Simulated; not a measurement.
# Ta₁₆O₃: geometry relaxation (part 3 of 3)

Continued. System: Ta₁₆O₃ (slab, 19 atoms in the cell). Method: DFT PBE+D3(BJ), scalar-relativistic, plane waves, PAW, no spin polarisation; cutoff 420 eV, 3×3×1 k-mesh, Gaussian smearing of 0.1 eV. The structure derives from an entry of the Crystallography Open Database. The input holds or restrains some coordinates. It belongs to a series of runs on one base structure; here: 1 O3 a cell, tilted, over a bridge Ta-Ta site.

Geometry of the input (Å; fractional positions):
```
6.5699  0.0000  0.0000
0.0000  6.5699  0.0000
0.0000  0.0000  24.4109
Ta 0.2500  0.7500  0.3277
Ta 0.2500  0.2500  0.3277
Ta 0.7500  0.7500  0.3277
Ta 0.7500  0.2500  0.3277
Ta 0.5000  0.5000  0.3950
Ta 0.5000  0.0000  0.3950
Ta 0.0000  0.5000  0.3950
Ta 0.0000  0.0000  0.3950
Ta 0.7500  0.2500  0.4622
Ta 0.7500  0.7500  0.4622
Ta 0.2500  0.2500  0.4622
Ta 0.2500  0.7500  0.4622
Ta 0.0000  0.0000  0.5251
Ta 0.0000  0.5000  0.5251
Ta 0.5000  0.0000  0.5251
Ta 0.5000  0.5000  0.5251
O  -0.2029  0.0922  0.6826
O  -0.0218  0.1141  0.6562
O  0.0000  0.2500  0.6218
```

## Output, continued
```
  k-point 1: bands = ["-66.3966", "-65.8883", "-65.7098", "-65.7032", "-65.6857", "-65.6789", "-65.5634", "-65.2420", "-65.0084", "-64.7385", "-64.6940", "-64.6782", "-64.6471", "-64.6051", "-64.5979", "-64.4666", "-33.1397", "-33.0849", "-32.8070", "-32.6856", "-32.4537", "-32.3633", "-32.3369", "-32.3303", "-32.3272", "-32.3128", "-32.3035", "-32.2951", "-32.2895", "-32.2707", "-32.2030", "-32.1777", "-32.1698", "-32.1228", "-32.1081", "-32.0871", "-32.0762", "-32.0521", "-31.9089", "-31.8648", "-31.7382", "-31.5943", "-31.5535", "-31.5184", "-31.4846", "-31.4547", "-31.4110", "-31.3623", "-31.3504", "-31.2601", "-31.2249", "-31.1788", "-31.1463", "-31.1244", "-31.0528", "-31.0146", "-30.9523", "-30.9351", "-30.9230", "-30.8867", "-30.8592", "-30.8462", "-30.8030", "-30.7324", "-17.1659", "-16.4797", "-16.2970", "-4.5113", "-4.2297", "-3.7493", "-3.5946", "-3.1776", "-3.0374", "-2.9637", "-2.6944", "-2.4366", "-2.2097", "-2.1222", "-1.7087", "-1.5478", "-1.2724", "-1.1939", "-0.9859", "-0.9323", "-0.8983", "-0.8529", "-0.6747", "-0.5972", "-0.3483", "-0.0871", "0.1696", "0.3481", "0.3621", "0.5072", "0.6069", "0.7264", "0.8942", "0.9276", "1.1417", "1.1858", "1.2869", "1.4867", "1.5221", "1.5858", "1.6733", "1.7969", "1.8946", "1.9990", "2.1106", "2.2415", "2.4103", "2.4954", "2.5578", "2.6235", "2.6724", "2.7932", "2.9757", "3.1773", "3.2137", "3.2748", "3.3590", "3.4029", "3.4974", "3.6630", "3.8376", "3.9247", "4.0402", "4.1013", "4.2051", "4.3053", "4.4566", "4.6222", "4.6848", "4.8398", "4.8493", "5.0089"]
  k-point 2: bands = ["-66.3966", "-65.8882", "-65.7097", "-65.7034", "-65.6855", "-65.6791", "-65.5635", "-65.2420", "-65.0084", "-64.7378", "-64.6993", "-64.6711", "-64.6495", "-64.6038", "-64.5993", "-64.4666", "-33.1833", "-33.0733", "-32.8105", "-32.6337", "-32.4499", "-32.3509", "-32.3387", "-32.3350", "-32.3252", "-32.3146", "-32.3041", "-32.2950", "-32.2842", "-32.2735", "-32.2045", "-32.1895", "-32.1661", "-32.1457", "-32.1050", "-32.0970", "-32.0881", "-32.0562", "-31.9193", "-31.8183", "-31.7309", "-31.5887", "-31.5496", "-31.5256", "-31.4980", "-31.4680", "-31.4165", "-31.3712", "-31.3040", "-31.2768", "-31.2249", "-31.1818", "-31.1545", "-31.1184", "-31.0557", "-31.0048", "-30.9586", "-30.9330", "-30.9226", "-30.8851", "-30.8637", "-30.8445", "-30.8034", "-30.7326", "-17.2679", "-16.3962", "-16.2915", "-4.3590", "-4.0220", "-3.8245", "-3.5388", "-3.3708", "-3.2220", "-2.9252", "-2.7502", "-2.5104", "-2.1627", "-1.8803", "-1.7008", "-1.5389", "-1.2888", "-1.1334", "-0.9898", "-0.9650", "-0.9012", "-0.8365", "-0.6468", "-0.5495", "-0.4259", "-0.2014", "0.2496", "0.2900", "0.3975", "0.4839", "0.7147", "0.8400", "0.8833", "0.9096", "1.0169", "1.1488", "1.2531", "1.3643", "1.4681", "1.6474", "1.7103", "1.7938", "1.8821", "1.9584", "2.1137", "2.1427", "2.3633", "2.4198", "2.5308", "2.6038", "2.7951", "2.8772", "3.0930", "3.2066", "3.2245", "3.2932", "3.3638", "3.4128", "3.4594", "3.5111", "3.8408", "3.9360", "4.0754", "4.1059", "4.1976", "4.2386", "4.3260", "4.5307", "4.6725", "4.8017", "4.8627", "4.9568"]
  k-point 4: bands = ["-66.3965", "-65.8883", "-65.7090", "-65.7027", "-65.6863", "-65.6796", "-65.5634", "-65.2420", "-65.0084", "-64.7370", "-64.6996", "-64.6708", "-64.6517", "-64.6036", "-64.5984", "-64.4665", "-33.1393", "-33.0740", "-32.8064", "-32.6843", "-32.4486", "-32.3462", "-32.3137", "-32.3109", "-32.3031", "-32.2911", "-32.2813", "-32.2787", "-32.2736", "-32.2705", "-32.2147", "-32.1864", "-32.1570", "-32.1536", "-32.1275", "-32.1260", "-32.1120", "-32.0718", "-31.9061", "-31.8841", "-31.7345", "-31.5949", "-31.5398", "-31.5110", "-31.4759", "-31.4672", "-31.4306", "-31.3714", "-31.3368", "-31.2966", "-31.2402", "-31.2014", "-31.1444", "-31.0966", "-31.0621", "-30.9962", "-30.9608", "-30.9373", "-30.9251", "-30.8724", "-30.8613", "-30.8422", "-30.8040", "-30.7253", "-17.1629", "-16.4799", "-16.2941", "-4.3486", "-3.9913", "-3.7859", "-3.4176", "-3.1787", "-2.9519", "-2.9075", "-2.5733", "-2.3605", "-2.2326", "-2.1355", "-1.8236", "-1.5787", "-1.3522", "-1.1520", "-0.9396", "-0.5308", "-0.4790", "-0.3997", "-0.3561", "-0.2896", "-0.0263", "0.0964", "0.1436", "0.2201", "0.3614", "0.5074", "0.6026", "0.7552", "0.8265", "0.8764", "0.9963", "1.0817", "1.1171", "1.1806", "1.2494", "1.4285", "1.4923", "1.5411", "1.6204", "1.6947", "1.7634", "1.8150", "1.9099", "1.9767", "2.3506", "2.3755", "2.6847", "2.7757", "2.8438", "2.8871", "2.9409", "2.9806", "3.0480", "3.2846", "3.2963", "3.4113", "3.5063", "3.7511", "3.8488", "3.9991", "4.1983", "4.2797", "4.3734", "4.5077", "4.5512", "4.6338", "4.8211", "5.0202"]
--- Relaxed structure (32 steps of the walk, 32 accepted, 0 SCFs on fresh bases) ---
  F+E_penalty+E_count = -160616.94335896 eV   max|allowed force component| = 3.138e-2 eV/Å
  atoms:
    - { symbol: Ta, position: [0.25, 0.7499999999999999, 0.3277221828] }
    - { symbol: Ta, position: [0.25, 0.25, 0.3277221828] }
    - { symbol: Ta, position: [0.7499999999999999, 0.7499999999999999, 0.3277221828] }
    - { symbol: Ta, position: [0.7499999999999999, 0.25, 0.3277221828] }
    - { symbol: Ta, position: [0.5, 0.5, 0.3950065516] }
    - { symbol: Ta, position: [0.5, 0.0, 0.3950065516] }
    - { symbol: Ta, position: [0.0, 0.5, 0.3950065516] }
    - { symbol: Ta, position: [0.0, 0.0, 0.3950065516] }
    - { symbol: Ta, position: [0.7446476539025502, 0.24853962734656576, 0.4580621897821296] }
    - { symbol: Ta, position: [0.7547941660817202, 0.7555913850134449, 0.4585821010552664] }
    - { symbol: Ta, position: [0.2501175550218252, 0.2442213896580285, 0.46472659559942864] }
    - { symbol: Ta, position: [0.2496220520080066, 0.7492582536365219, 0.4620826269587961] }
    - { symbol: Ta, position: [-0.027556663038033065, -0.021104702969648458, 0.5455664723178488] }
    - { symbol: Ta, position: [-0.004652563992985557, 0.5142382339539463, 0.5352256137785631] }
    - { symbol: Ta, position: [0.5276139890760856, -0.010777144640607292, 0.5304827034524892] }
    - { symbol: Ta, position: [0.5268154672039344, 0.5125698154315185, 0.519630902619723] }
    - { symbol: O, position: [-0.28037238209142223, 0.02075981219140228, 0.5881229419876224] }
    - { symbol: O, position: [0.014616163749325494, -0.2717795967332083, 0.5876847466150409] }
    - { symbol: O, position: [0.12131392354726217, 0.2447374575748525, 0.5545290252428249] }
```

## Trajectory as extended XYZ (Å, eV, eV/Å), 5 of the 32 frames kept, from step=1 to step=32
```
19
Lattice="6.5699 0.0000 0.0000 0.0000 6.5699 0.0000 0.0000 0.0000 24.4109" Properties=species:S:1:pos:R:3:forces:R:3 step=1 energy=-160602.26188
Ta    1.6425    4.9274    8.0000   -0.0026  -0.0058   0.5882
Ta    1.6425    1.6425    8.0000    0.0082   0.0001   0.5927
Ta    4.9274    4.9274    8.0000   -0.0346  -0.0096   0.5812
Ta    4.9274    1.6425    8.0000   -0.0143   0.0069   0.6143
Ta    3.2849    3.2849    9.6425    0.0025  -0.0034  -0.4925
Ta    3.2849    0.0000    9.6425    0.0069   0.0027  -0.5309
Ta    0.0000    3.2849    9.6425   -0.0033  -0.0517  -0.5899
Ta    0.0000    0.0000    9.6425   -0.0032   0.0407  -0.5962
Ta    4.9274    1.6425   11.2826   -0.0166  -0.0210  -0.0684
Ta    4.9274    4.9274   11.2826   -0.0043  -0.0224   0.1008
Ta    1.6425    1.6425   11.2826    0.0542   0.0084  -0.0275
Ta    1.6425    4.9274   11.2826    0.0143  -0.0086   0.0742
Ta    0.0000    0.0000   12.8193    0.0534   0.5061   0.6322
Ta    0.0000    3.2849   12.8193   -0.0783  -0.4570   0.6446
Ta    3.2849    0.0000   12.8193    0.0418  -0.0100  -0.1511
Ta    3.2849    3.2849   12.8193   -0.0068   0.0554  -0.2299
O    -1.3329    0.6058   16.6628    0.3823   0.5707  -0.8839
O    -0.1433    0.7494   16.0194   -0.5194  -4.1385   3.7597
O     0.0000    1.6425   15.1793    0.1195   3.5374  -4.0184
19
Lattice="6.5699 0.0000 0.0000 0.0000 6.5699 0.0000 0.0000 0.0000 24.4109" Properties=species:S:1:pos:R:3:forces:R:3 step=9 energy=-160607.20104
Ta    1.6425    4.9274    8.0000   -0.0752  -0.0089   0.6730
Ta    1.6425    1.6425    8.0000   -0.1848   0.0064   0.8730
Ta    4.9274    4.9274    8.0000    0.0856   0.0241   0.6698
Ta    4.9274    1.6425    8.0000    0.1851  -0.0606   0.7731
Ta    3.2849    3.2849    9.6425   -0.0207   0.1825  -0.6560
Ta    3.2849    0.0000    9.6425    0.0105  -0.1112  -0.5751
Ta    0.0000    3.2849    9.6425    0.0301   0.1845  -0.7574
Ta    0.0000    0.0000    9.6425    0.0805  -0.0168  -0.9665
Ta    4.9448    1.6408   11.2573   -0.0063  -0.0050  -0.0255
Ta    4.9581    4.9551   11.3041   -0.0170   0.0020  -0.0574
Ta    1.6411    1.6388   11.2439    0.1111   0.0062  -0.0996
Ta    1.6185    4.9574   11.3094    0.0118  -0.0367  -0.0067
Ta    0.0274    0.2198   13.1526   -0.1764   0.2551   0.8333
Ta   -0.0134    3.2383   12.9597   -0.0124  -0.2338   0.4417
Ta    3.3056   -0.0175   12.7573   -0.0120   0.3019   0.2615
Ta    3.3018    3.3263   12.7267    0.0303  -0.0739  -0.1487
O    -1.5903    0.4032   16.0792   -0.0306  -0.0784  -0.4741
O    -0.3859    0.0597   15.8585   -0.0368  -0.5362  -0.6247
O     0.2025    1.8532   14.2419    0.0254   0.1991  -0.1325
19
Lattice="6.5699 0.0000 0.0000 0.0000 6.5699 0.0000 0.0000 0.0000 24.4109" Properties=species:S:1:pos:R:3:forces:R:3 step=17 energy=-160611.30111
Ta    1.6425    4.9274    8.0000   -0.0414  -0.0057   0.9475
Ta    1.6425    1.6425    8.0000   -0.0477  -0.1776   1.0779
Ta    4.9274    4.9274    8.0000    0.0619  -0.0344   0.9831
Ta    4.9274    1.6425    8.0000   -0.0150  -0.0249   0.8828
Ta    3.2849    3.2849    9.6425   -0.1976   0.2542  -0.3258
Ta    3.2849    0.0000    9.6425   -0.0283   0.0015  -0.6211
Ta    0.0000    3.2849    9.6425    0.1486   0.4329  -0.6763
Ta    0.0000    0.0000    9.6425    0.2775   0.1487  -0.8290
Ta    4.9605    1.6449   11.2774    0.0407   0.0597  -0.0861
Ta    4.9395    4.9884   11.3244    0.0110  -0.0640  -0.1258
Ta    1.6511    1.6440   11.2826    0.0020   0.0946  -0.0723
Ta    1.6285    5.0275   11.3944    0.0215   0.0044   0.0016
Ta   -0.1216    0.2726   13.4581    0.3385  -0.2214   0.0079
Ta   -0.0335    3.3020   13.0112   -0.0439   0.1017  -0.0358
Ta    3.4772    0.0774   13.0712    0.2325   0.0608   0.2088
Ta    3.3320    3.3054   12.7087    0.0861  -0.0714   0.0014
O    -1.7840    0.0861   14.7381   -0.8362  -0.1377  -0.7204
O    -0.5219   -0.6884   15.1562   -0.0746  -0.2286  -0.7045
O     0.2687    1.9848   14.3391    0.0636  -0.1916   0.0878
19
Lattice="6.5699 0.0000 0.0000 0.0000 6.5699 0.0000 0.0000 0.0000 24.4109" Properties=species:S:1:pos:R:3:forces:R:3 step=24 energy=-160616.50379
Ta    1.6425    4.9274    8.0000   -0.1345  -0.0144   1.2787
Ta    1.6425    1.6425    8.0000   -0.0367  -0.0873   1.2749
Ta    4.9274    4.9274    8.0000    0.1081  -0.1084   1.1248
Ta    4.9274    1.6425    8.0000    0.2127  -0.0398   1.2327
Ta    3.2849    3.2849    9.6425   -0.2092   0.1462  -1.1191
Ta    3.2849    0.0000    9.6425   -0.4225   0.2373  -1.0360
Ta    0.0000    3.2849    9.6425    0.1945   0.2898  -1.0947
Ta    0.0000    0.0000    9.6425    0.1484   0.2953  -1.1802
Ta    4.9426    1.6726   11.2006   -0.1283  -0.1282   0.1384
Ta    4.9276    4.9914   11.2559   -0.0711  -0.0688   0.0602
Ta    1.6195    1.6678   11.2919    0.1143  -0.1473   0.0093
Ta    1.6061    4.9700   11.3253    0.0189  -0.0809  -0.0106
Ta   -0.3296    0.1021   13.5944   -0.0510   0.6055  -0.3547
Ta   -0.0630    3.4635   13.2486    0.1380   0.2453   0.4534
Ta    3.3470    0.0807   12.9270   -0.1302   0.0428  -0.4146
Ta    3.3683    3.3076   12.6846   -0.1415   0.1629  -0.0046
O    -2.1061    0.2827   14.4176    0.3922  -0.1839   0.4552
O     0.0808   -1.5325   14.4763    0.0572  -0.7778  -0.4523
O     0.2541    1.8694   14.3057   -0.0583  -0.3867  -0.3572
19
Lattice="6.5699 0.0000 0.0000 0.0000 6.5699 0.0000 0.0000 0.0000 24.4109" Properties=species:S:1:pos:R:3:forces:R:3 step=32 energy=-160616.94336
Ta    1.6425    4.9274    8.0000   -0.0841   0.0467   1.0703
Ta    1.6425    1.6425    8.0000   -0.0206  -0.0329   1.2212
Ta    4.9274    4.9274    8.0000    0.0736   0.0402   0.8665
Ta    4.9274    1.6425    8.0000    0.0617  -0.0260   1.1040
Ta    3.2849    3.2849    9.6425   -0.3367  -0.1550  -1.1672
Ta    3.2849    0.0000    9.6425   -0.3878   0.1390  -1.2270
Ta    0.0000    3.2849    9.6425    0.3104  -0.3504  -0.9257
Ta    0.0000    0.0000    9.6425    0.3815   0.3543  -0.9352
Ta    4.8923    1.6329   11.1817   -0.0284  -0.0109  -0.0063
Ta    4.9589    4.9642   11.1944   -0.0254  -0.0164  -0.0216
Ta    1.6432    1.6045   11.3444    0.0314   0.0075  -0.0041
Ta    1.6400    4.9225   11.2799    0.0150  -0.0047  -0.0169
Ta   -0.1810   -0.1387   13.3178    0.0197  -0.0144   0.0306
Ta   -0.0306    3.3785   13.0654   -0.0066   0.0149   0.0183
Ta    3.4664   -0.0708   12.9496   -0.0087   0.0123   0.0136
Ta    3.4611    3.3675   12.6847   -0.0082   0.0006  -0.0093
O    -1.8420    0.1364   14.3566   -0.0072  -0.0008  -0.0097
O     0.0960   -1.7856   14.3459    0.0094   0.0036   0.0007
O     0.7970    1.6079   13.5366    0.0111  -0.0077  -0.0022
```

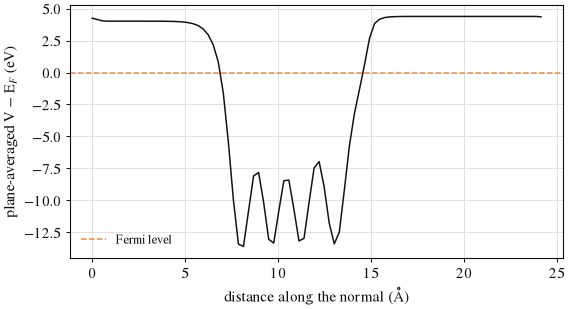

**Figure 1.** Plane average of the electrostatic potential energy of an electron across the cell, from the Fermi level. The vacuum level lies 4.38 eV above the Fermi level on the upper side and 4.01 eV on the lower.

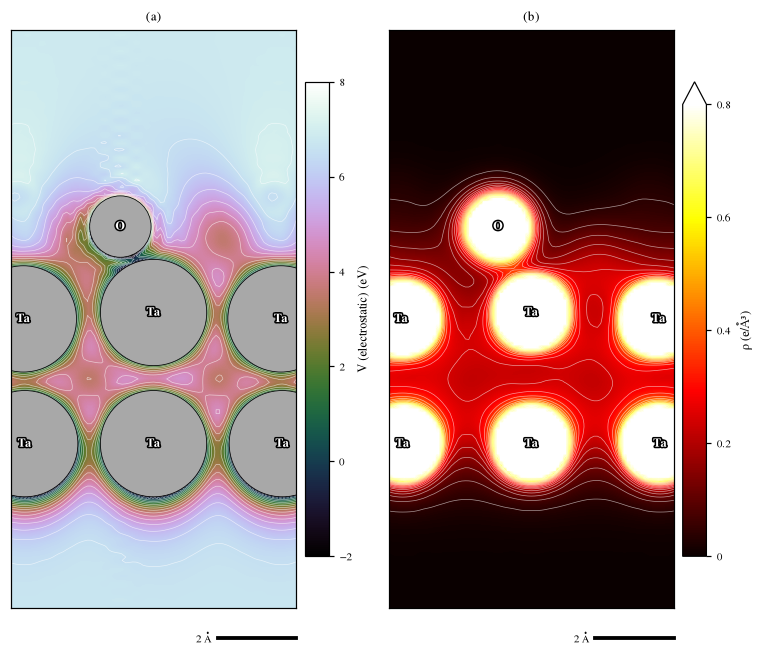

**Figure 2.** (a) electrostatic potential (local pseudopotential plus Hartree) felt by an electron; (b) valence electron density on the (010) plane of the calculation cell, a cut from vacuum to vacuum. Grey discs, where drawn, cover atomic cores. The section cuts through Ta and O sites. The density dies away to nearly zero in the vacuum. In a PAW calculation such maps are meaningful between the atoms, not at the nuclei.

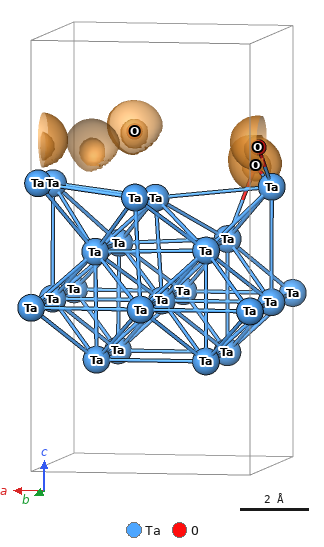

**Figure 3.** Isosurface of the electron localisation function at 0.75 (orange), seen at an oblique angle. Core shells and regions of very low density are left out. Sticks mark near contacts. Values along some short contacts: Ta–O (1.90 Å): the ELF peaks at about 0.80 in the valence shell of O, 0.5 Å from its nucleus, and drops to about 0.30 between the two atoms (a polar contact without a shared pair, in a metal). Ta–Ta (2.65 Å): the ELF is about 0.35 at the midpoint (no localised pair between them).

The PBE+D3(BJ) relaxation behind this (19 atoms in its input) took 21 min on 4 threads of Arm Neoverse V1, with a peak memory of 2.9 GiB. Launch command: `dft run input.yaml --threads 4 --pin off --max-ram 10240MiB --backend cpu --events-out ev --progress --plain --runs-dir out`. The host was shared, so the time is rough. The program was a development build.
